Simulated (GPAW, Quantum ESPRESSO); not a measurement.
# Near-edge structure at the Ti L₃ edge of TiS2 (P-3m1), part 4 of 5

Do two independent programs agree on the Ti L₃ edge of TiS2 (P-3m1)? The same cell and functional are run with XSpectra and with GPAW.

Quantum ESPRESSO 7.5 and GPAW 26.7.0; core-hole supercells, plane-wave PAW LDA.

So far. Step 8 (Spectrum with XCH, Ti atom 1 (Quantum ESPRESSO)): The total-energy difference is 456.11 eV. Two terms are added: -1.48 eV, since the hole is spin-paired here and a spin-polarised one costs that much less in the free atom (computed apart); −2.13 eV, a third of the tabulated L₂–L₃ splitting, since the scalar-relativistic hole is their mean. The photon energy is then 452.50 eV. The tabulated edge of the element is 453.8 eV. The functional leaves an error of a few eV in such absolute values.

The database entry behind the starting cell is an old determination (1949), so it need not match the best structure at ambient conditions.

## Step 11: Spectrum without a core hole, Ti atom 1 (GPAW)

Level of this step: X-ray absorption from dipole matrix elements to empty bands, plane-wave PAW LDA (GPAW).

This cheap baseline ignores the attraction of the hole: it shows the absorber's empty states as they are in the ground state. The data set with a hole of occupation 0 only carries the core orbital.

xas.py reads:

```python
import numpy as np
from ase import Atoms
from ase.parallel import parprint, paropen
from gpaw import GPAW, PW, FermiDirac, Mixer, MixerDif, setup_paths
from gpaw.test import gen
setup_paths.insert(0, '.')
gen('Ti', name='nch2p', xcname='LDA', corehole=(2, 1, 0), write_xml=True)
from gpaw.mpi import world
world.barrier()

atoms = Atoms('TiS2',
    cell=[[3.412, 0, 0],
     [-1.706, 2.95487868, 0],
     [0, 0, 5.695]],
    scaled_positions=[[0, 0, 0],
     [0.66666667, 0.33333333, 0.75],
     [0.33333333, 0.66666667, 0.25]],
    pbc=True)
atoms.calc = calc = GPAW(legacy_gpaw=True, mode=PW(500, force_complex_dtype=True), xc='LDA', setups={0: 'nch2p'},
    kpts={'size': (11, 11, 6), 'gamma': True}, occupations=FermiDirac(0.1),
    charge=0, mixer=Mixer(0.1, 5, 50), maxiter=150,
    convergence={'density': 0.0001, 'eigenstates': 1e-6}, txt='scf.txt')
energy = atoms.get_potential_energy() + calc.get_reference_energy()
ef = calc.get_fermi_level()
out = dict(energy=energy, fermi=ef, forces=atoms.get_forces().tolist())
parprint(f'all-electron energy {energy:.4f} eV, Fermi level {ef:.4f} eV')
ev = np.array([[calc.get_eigenvalues(k, s) for k in range(len(calc.get_ibz_k_points()))] for s in range(calc.get_number_of_spins())])
out['homo'], out['lumo'], out['counts'] = ev[ev < ef].max(), ev[ev > ef].min(), sorted(set((ev < ef).sum((0, 2)).tolist()))
out['filled'] = (ev[:, 0] < ef).sum(1).tolist()

from ase.units import Ha
from gpaw.xas import dipole_matrix_elements
nb = int(calc.get_number_of_electrons() / 2) + 42
top = nb
nscf = calc.fixed_density(kpts={'size': (8, 8, 4), 'gamma': True},
    convergence={'eigenstates': 1.0}, txt='nscf.txt')
nscf.diagonalize_full_hamiltonian(nbands=nb)
cell = atoms.cell.array
ops = [cell.T @ U.T @ np.linalg.inv(cell.T) for U in nscf.wfs.kd.symmetry.op_scc]
E = np.arange(-25, 34, 0.1)
fwhm = np.interp(E, [4, 25], [0.9, 3.5])
Y, X, zero, highest = 0, 0, 1e9, 1e9
for spin in range(nscf.get_number_of_spins()):
    wfs = nscf.wfs
    mine = wfs.bd.get_slice()  # this rank's bands
    A = dipole_matrix_elements(wfs.setups[0])
    eps = np.zeros((wfs.kd.nibzkpts, nb))
    d = np.zeros((3, A.shape[1], wfs.kd.nibzkpts, nb), complex)
    for kpt in wfs.kpt_u:
        if kpt.s == spin and 0 in kpt.P_ani:
            eps[kpt.k, mine] = kpt.eps_n * Ha
            d[:, :, kpt.k, mine] = (kpt.weight * wfs.nspins / 2) ** 0.5 * np.inner(A, kpt.P_ani[0])
    world.sum(eps)
    world.sum(d)
    T = np.einsum('amkn,bmkn->abkn', d, d.conj()).real
    T = sum(np.einsum('ai,ijkn,bj->abkn', R, T, R) for R in ops) / len(ops)
    empty = eps > ef
    zero, highest = min(zero, eps[empty].min()), min(highest, eps[:, top - 1].min())
    lines = [(eps, T, empty)] if spin == 0 else lines + [(eps, T, empty)]
for eps, T, empty in lines:
    f = np.einsum('aakn->akn', T).reshape(3, -1)
    x = eps.ravel() - zero
    w = np.interp(x, E, fwhm) / 2.35482
    g = np.exp(-0.5 * ((E[:, None] - x) / w) ** 2) / (w * (2 * np.pi) ** 0.5)
    Y = Y + (f * empty.ravel()) @ g.T
    X = X + (f * ~empty.ravel()) @ g.T
out.update(E=E.round(2).tolist(), xas=Y.tolist(), xes=X.tolist(), zero=zero, valid=highest - zero, nk=len(eps), nb=nb)
for i in range(0, len(E), 10):
    parprint(f'{E[i]:7.2f}', *(f'{v:10.3e}' for v in Y[:, i]))
import json
with paropen('out.json', 'w') as f:
    json.dump(out, f)
```

The run is started by

```console
> OMP_NUM_THREADS=1 mpirun -n 4 gpaw python xas.py
```

Numbers of over 12 decimals in the logs are rounded to 6 here.

Output:

```text
Input parameters:
  convergence: {density: 0.0001,
                eigenstates: 1e-06}
  kpts: {gamma: True,
         size: (11, 11, 6)}
  maxiter: 150
  mixer: {backend: pulay,
          beta: 0.1,
          method: separate,
          nmaxold: 5,
          weight: 50}
  mode: {ecut: 500.0,
         force_complex_dtype: True,
         name: pw}
  occupations: {fixmagmom: False,
                name: fermi-dirac,
[...]
*d    :     0.835976
--------------------------------

Diagonalizing with gridspacing h=0.050

state   all-electron     PAW
-------------------------------
3s:      -2.287902    -2.288205
3p:      -1.425558    -1.426242
3d:      -0.164024    -0.164519
*f:                    0.065395
-------------------------------
all-electron energy -44843.9535 eV, Fermi level 5.5491 eV
[...]
32.00  2.432e-04  2.431e-04  2.652e-04
  33.00  2.679e-04  2.748e-04  2.786e-04
[key lines of the parts left out:]
Converged after 14 iterations.
Dipole moment: (-0.000000, 0.000000, -0.000000) |e|*Ang
Free energy:    -20.846369
Fermi level: 5.54914
```

The Ti L₃ spectrum, Ti atom 1, no core hole (energy from the lowest empty level; intensity scaled to a mean of 1 over the first 20 eV; polarised curves are means over the symmetry-equivalent atoms):

```tsv
E (eV)	isotropic	ε ⊥ c	ε ∥ c
-2.0	0.00	0.00	0.00
-0.5	0.09	0.08	0.12
1.0	3.70	3.78	3.55
2.5	1.80	1.65	2.09
4.0	2.68	2.60	2.85
5.5	0.02	0.02	0.02
7.0	0.23	0.26	0.18
8.5	0.54	0.57	0.48
10.0	0.67	0.66	0.67
11.5	0.55	0.53	0.59
13.0	0.39	0.40	0.38
14.5	0.28	0.28	0.26
16.0	0.27	0.27	0.28
17.5	0.27	0.27	0.27
19.0	0.28	0.28	0.27
20.5	0.32	0.31	0.34
22.0	0.35	0.34	0.36
23.5	0.34	0.34	0.33
25.0	0.31	0.32	0.30
26.5	0.34	0.35	0.33
28.0	0.36	0.37	0.35
29.5	0.33	0.33	0.34
31.0	0.31	0.30	0.33
```

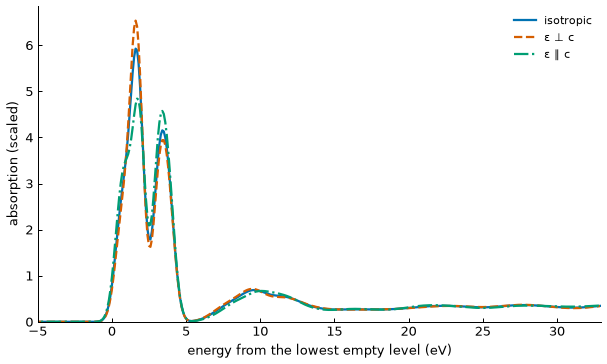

The Ti L₃ edge, Ti atom 1, no core hole: main maxima at 1.6, 3.4 and 9.6 eV.

Main maxima below 30 eV (height): 1.6 eV (5.93), 3.4 eV (4.15) and 9.6 eV (0.69). 

The same matrix elements for filled bands give the Ti L₃ emission of Ti atom 1 (ground-state approximation; energy from the lowest empty level, largest value 1):

```tsv
E (eV)	emission
-24.0	0.00
-22.5	0.00
-21.0	0.00
-19.5	0.00
-18.0	0.00
-16.5	0.00
-15.0	0.00
-13.5	0.00
-12.0	0.04
-10.5	0.00
-9.0	0.00
-7.5	0.00
-6.0	0.00
-4.5	0.23
-3.0	0.76
-1.5	0.35
0.0	0.05
1.5	0.00
3.0	0.00
```

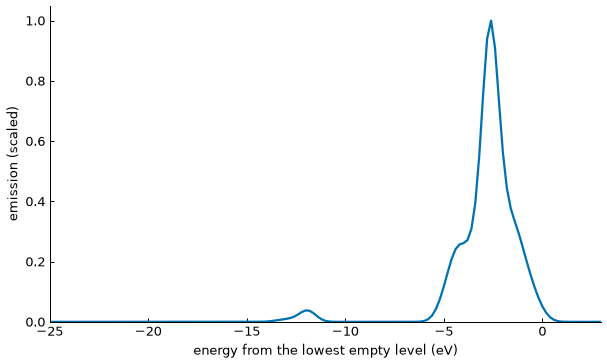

X-ray emission from the filled bands.

Emission maxima: -2.6 eV (1.00).

## Step 12: Reference energy of the supercell (GPAW)

Total energies of two programs can't be mixed, so the cell and mesh of GPAW's hole run get a reference energy of their own.

scf.py reads:

```python
import numpy as np
from ase import Atoms
from ase.parallel import parprint, paropen
from gpaw import GPAW, PW, FermiDirac, Mixer, MixerDif, setup_paths
from gpaw.test import gen
setup_paths.insert(0, '.')
gen('Ti', name='nch2p', xcname='LDA', corehole=(2, 1, 0), write_xml=True)
from gpaw.mpi import world
world.barrier()

atoms = Atoms('Ti4S8',
    cell=[[-3.412, 0, -5.695],
     [3.412, 0, -5.695],
     [3.412, -5.90975736, 0]],
    scaled_positions=[[0, 0, 0],
     [0, 0, 0.5],
     [0.5, 0.5, 0],
     [0.5, 0.5, 0.5],
     [0.29166667, 0.95833333, 0.83333333],
     [0.29166667, 0.95833333, 0.33333333],
     [0.79166667, 0.45833333, 0.83333333],
     [0.79166667, 0.45833333, 0.33333333],
     [0.70833333, 0.04166667, 0.66666667],
     [0.70833333, 0.04166667, 0.16666667],
     [0.20833333, 0.54166667, 0.66666667],
     [0.20833333, 0.54166667, 0.16666667]],
    pbc=True)
atoms.calc = calc = GPAW(legacy_gpaw=True, mode=PW(500, force_complex_dtype=True), xc='LDA', setups={0: 'nch2p'},
    kpts={'size': (4, 4, 4), 'gamma': True}, occupations=FermiDirac(0.1),
    charge=0, mixer=Mixer(0.1, 5, 50), maxiter=150,
    convergence={'density': 0.0001, 'eigenstates': 1e-6}, txt='scf.txt')
energy = atoms.get_potential_energy() + calc.get_reference_energy()
ef = calc.get_fermi_level()
out = dict(energy=energy, fermi=ef, forces=atoms.get_forces().tolist())
parprint(f'all-electron energy {energy:.4f} eV, Fermi level {ef:.4f} eV')
ev = np.array([[calc.get_eigenvalues(k, s) for k in range(len(calc.get_ibz_k_points()))] for s in range(calc.get_number_of_spins())])
out['homo'], out['lumo'], out['counts'] = ev[ev < ef].max(), ev[ev > ef].min(), sorted(set((ev < ef).sum((0, 2)).tolist()))
out['filled'] = (ev[:, 0] < ef).sum(1).tolist()
import json
with paropen('out.json', 'w') as f:
    json.dump(out, f)
```

The run is started by

```console
> OMP_NUM_THREADS=1 mpirun -n 4 gpaw python scf.py
```

Output:

```text
Input parameters:
  convergence: {density: 0.0001,
                eigenstates: 1e-06}
  kpts: {gamma: True,
         size: (4, 4, 4)}
  maxiter: 150
  mixer: {backend: pulay,
          beta: 0.1,
          method: separate,
          nmaxold: 5,
          weight: 50}
  mode: {ecut: 500.0,
         force_complex_dtype: True,
         name: pw}
  occupations: {fixmagmom: False,
                name: fermi-dirac,
[...]
warnings.warn(
<dir> UserWarning: Using symmetrized grid: (36,36,36).

  warnings.warn('Using symmetrized grid: ({},{},{}).\n'.format(*N_c))
<dir> UserWarning: Using symmetrized grid: (36,36,36).

  warnings.warn('Using symmetrized grid: ({},{},{}).\n'.format(*N_c))
<dir> UserWarning: Using symmetrized grid: (36,36,36).

  warnings.warn('Using symmetrized grid: ({},{},{}).\n'.format(*N_c))
all-electron energy -179375.7265 eV, Fermi level 5.5548 eV
[key lines of the parts left out:]
Converged after 21 iterations.
Dipole moment: (0.000000, -0.000000, -0.000000) |e|*Ang
Free energy:    -83.303496
Fermi level: 5.55477
```

Reference energy: -179375.726 eV with the cores included.

[end of part 4 of 5]

[Banner, clock and machine lines of the logs are left out without a mark of their own.]

[Logs are printed without paths, hosts, clocks, repeated set-up lines and the standing remarks that a program may print on its own settings, such as how far it seeks lower states.]

[Hosts, paths, dates, database ids (printed as entryN), source tags and the programs' standing remarks are cut or masked in the printed files.]

[Lists of maxima count a maximum above −3 eV only where it reaches 4 % of the highest in the window and stands out from its surroundings by 2 % of it (1.5 % where it reaches 55 %); shoulders and weaker maxima are passed over, and of the rest the first, up to two pre-edge ones and the few strongest are named.]
